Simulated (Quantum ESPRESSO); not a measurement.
System: SiC, space group F-43m.

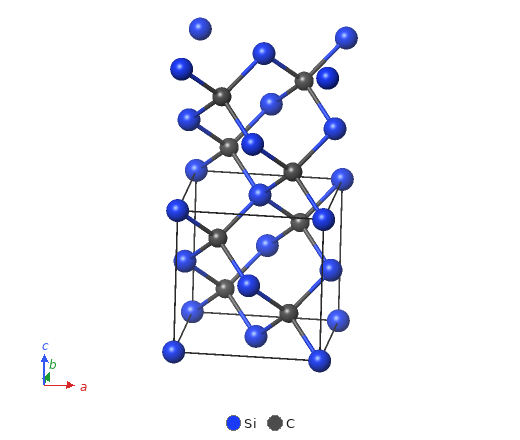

The structure (silicon blue, carbon dark grey). Bonds to atoms that aren't drawn are left out. 1×1×2 conventional cells are drawn. Some periodic images of atoms are drawn too.

It takes space group F-43m (No. 216, cubic). Conventional cell: a = 4.347 Å, b = 4.347 Å, c = 4.347 Å, α = 90.00°, β = 90.00°, γ = 90.00°. Nearest to Si lie 4 C at 1.88 Å. Nearest to C lie 4 Si at 1.88 Å. Farther neighbours are not listed.

```
Si C
1.0
     0.00000    2.17354    2.17354
     2.17354    0.00000    2.17354
     2.17354    2.17354    0.00000
Si C
1 1
Direct
  0.00000 0.00000 0.00000
  0.25000 0.25000 0.25000
```

Method: DFT PBE+D3(BJ), scalar-relativistic, plane waves, GBRV ultrasoft pseudopotentials (Quantum ESPRESSO 7.5). Run with cutoff 45 Ry, 12×12×12 k-mesh, fixed occupations, response threshold 1.00e-18, field response on, q point (0, 0, 0).

No LO-TO term.

**Question.** What does the calculation give for the vibrational modes at Γ?

2 atoms give 6 modes, of which three are translations at zero and 3 are optical. In the optical mode the centre of mass rests, so C takes the share M(Si)/(M(C) + M(Si)) = 70 % of the kinetic energy. The highest mode in this list at Γ lies at 795.1 cm⁻¹.

No LO-TO term. The modes at Γ (shares of kinetic energy by element, %):

```
mode  frequency (cm⁻¹)          symmetry  Si %  C %
   1               2.2  T_2 G_15 P_4 I+R    70   30
   2               2.2  T_2 G_15 P_4 I+R    70   30
   3               2.2  T_2 G_15 P_4 I+R    70   30
   4             795.1  T_2 G_15 P_4 I+R    30   70
   5             795.1  T_2 G_15 P_4 I+R    30   70
   6             795.1  T_2 G_15 P_4 I+R    30   70
```

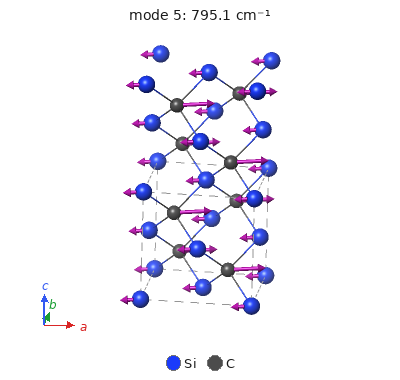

Displacement patterns of mode 5 at Γ; arrows are exaggerated.

Wall times in the study that this comes from, which may hold more runs than are used here (PBE+D3(BJ), SiC, cutoff 45 Ry), on shared hosts:

| program | run | atoms | k-mesh | supercell | hardware | runs | wall time |
| --- | --- | --- | --- | --- | --- | --- | --- |
| Quantum ESPRESSO's pw.x | SCF | 2 | 8×8×8 | – | 8 MPI ranks of Arm Neoverse V2 | 1 | 1.4 s |
| Quantum ESPRESSO's pw.x | cell relaxation | 2 | 10×10×10 | – | 8 MPI ranks of Arm Neoverse V2 | 1 | 4.2 s |
| Quantum ESPRESSO's pw.x | SCF | 2 | 12×12×12 | – | 8 MPI ranks of Arm Neoverse V2 | 6 | 2 to 2.3 s each |
| Quantum ESPRESSO's d3hess.x | Hessian of the dispersion term | 2 | 12×12×12 | – | 1 thread of Arm Neoverse V2 | 6 | 2.4 to 2.6 s each |
| Quantum ESPRESSO's ph.x | phonons by linear response | 2 | 12×12×12 | – | 8 MPI ranks of Arm Neoverse V2 | 6 | 13 to 15 s each |
| Quantum ESPRESSO's pw.x | SCF | 54 in the unit cell | 3×3×3 | 3×3×3 | 4 MPI ranks of Arm Neoverse V2 | 7 | 9 to 9.8 min each |

Each time is that of one step. Some steps read the files of earlier runs, which need not all be listed here.

[Logs are printed without paths, hosts, clocks, repeated set-up lines and the standing remarks that a program may print on its own settings, such as how far it seeks lower states.]

[Hosts, paths, dates, database ids (printed as entryN), source tags and the programs' standing remarks are cut or masked in the printed files.]

[A step with changed settings may run another functional than the one named; its input shows which.]
